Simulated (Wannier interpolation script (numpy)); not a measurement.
# Spin Hall conductivity of SrTl by two programs

SrTl, cubic, space group Pm3̄m (No. 221), with a = 4.032 Å. The same cell went through two programs with PBE and spin–orbit coupling: the unnamed code with PAW potentials and a cutoff of 420 eV, Quantum ESPRESSO with norm-conserving potentials and 789 eV. Both sets of Wannier functions (4 × 4 × 4 k-points) were summed by one script, so the plot compares the states and their Wannier functions, not the sum. σ^z_xy is the flow along x of spin along z, driven by a field along y. Values are in (ħ/e) S/cm and double in the other common unit, ħ/2e.

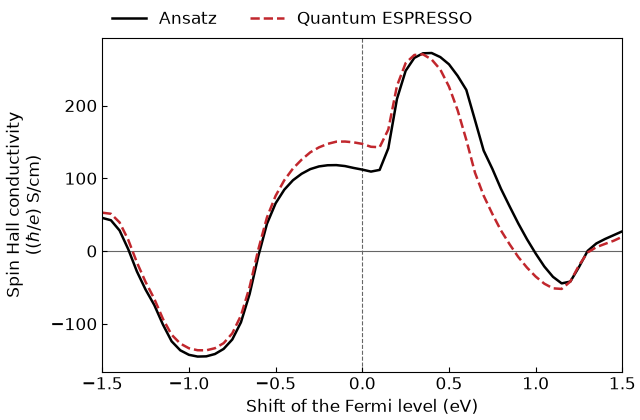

At the Fermi level the spin Hall conductivity σ^z_xy is 112 with the unnamed code and 147 (ħ/e) S/cm with Quantum ESPRESSO. Over the range shown the curves lie at most 72 (ħ/e) S/cm apart, at +0.65 eV, or 27 % of the largest value. Impurity scattering (skew scattering, side jump) isn't included.

Unless a measurement is named, the values are calculated.

Measured cost of this study's runs, whether or not they are used above (PBE, spin-orbit, SrTl, 2 atoms), on shared hosts:

| program | run | k-mesh | cutoff | hardware | wall time |
| --- | --- | --- | --- | --- | --- |
| Wannier interpolation script | sums over meshes up to 76×76×76 | 4×4×4 | 420 eV | 2 threads of Arm Neoverse V1 | 29 s |
| Quantum ESPRESSO's pw.x | SCF | 5×5×5 | 789.1 eV | 2 MPI ranks of Arm Neoverse V1 | 26 s |
| Quantum ESPRESSO's pw.x | states at fixed density | 4×4×4 | 789.1 eV | 2 MPI ranks of Arm Neoverse V1 | 4.3 min |
| Wannier interpolation script | sums over meshes up to 76×76×76 | 4×4×4 | 789.1 eV | 2 threads of Arm Neoverse V1 | 27 s |

Each time is that of one step. Some steps read the files of earlier runs, which need not all be listed here.
